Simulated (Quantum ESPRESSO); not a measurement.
# KTaO₃: infrared lines

KTaO₃ (space group Pm3̄m, No. 221), a = 3.939 Å. The modes were computed with LDA in Quantum ESPRESSO (a plane-wave cutoff of 1143 eV and 6 × 6 × 6 k-points), at the computed lattice constants. Each line is drawn with a width of 8 cm⁻¹, chosen for the plot; the lines are those of transverse modes, and the longitudinal ones of polar modes lie higher.

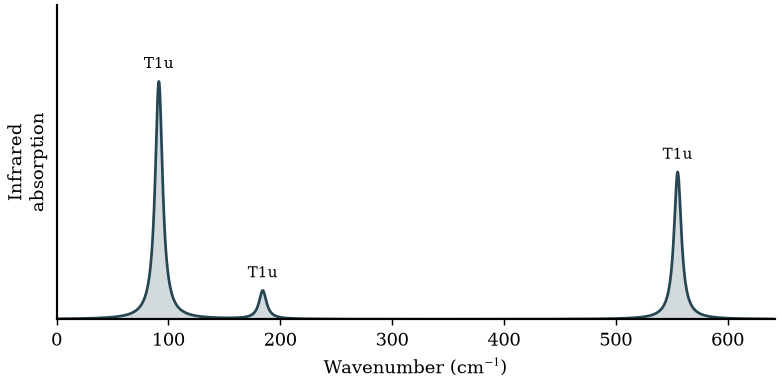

Of the 15 modes at the zone centre three are acoustic. The other 12 lie at four frequencies. In the infrared spectrum the T1u mode at 91.5 cm⁻¹ is the strongest.

```
frequency (cm⁻¹)  modes  symmetry  infrared (strongest = 100)
            91.5      3       T1u                         100
           184.4      3       T1u                          12
           248.9      3       T2u                           0
           555.4      3       T1u                          62
```

The lowest polar modes of KTaO₃ at the zone centre depend strongly on volume, functional and k-points, so their values here are no measure of the real ones.

Measured cost of this study's runs, whether or not they are used above (LDA, KTaO3, 5 atoms, k-mesh 6×6×6, cutoff 84 Ry), on shared hosts:

| program | run | hardware | wall time |
| --- | --- | --- | --- |
| Quantum ESPRESSO's pw.x | SCF | 8 MPI ranks of Arm Neoverse V1 | 14 s |
| Quantum ESPRESSO's ph.x | phonons by linear response | 8 MPI ranks of Arm Neoverse V1 | 6.7 min |
| Quantum ESPRESSO's dynmat.x | zone-centre modes, IR and Raman | 1 thread of Arm Neoverse V1 | 0.46 s |

Each time is that of one step. Some steps read the files of earlier runs, which need not all be listed here.

[This study's Quantum ESPRESSO runs used version 7.5.]
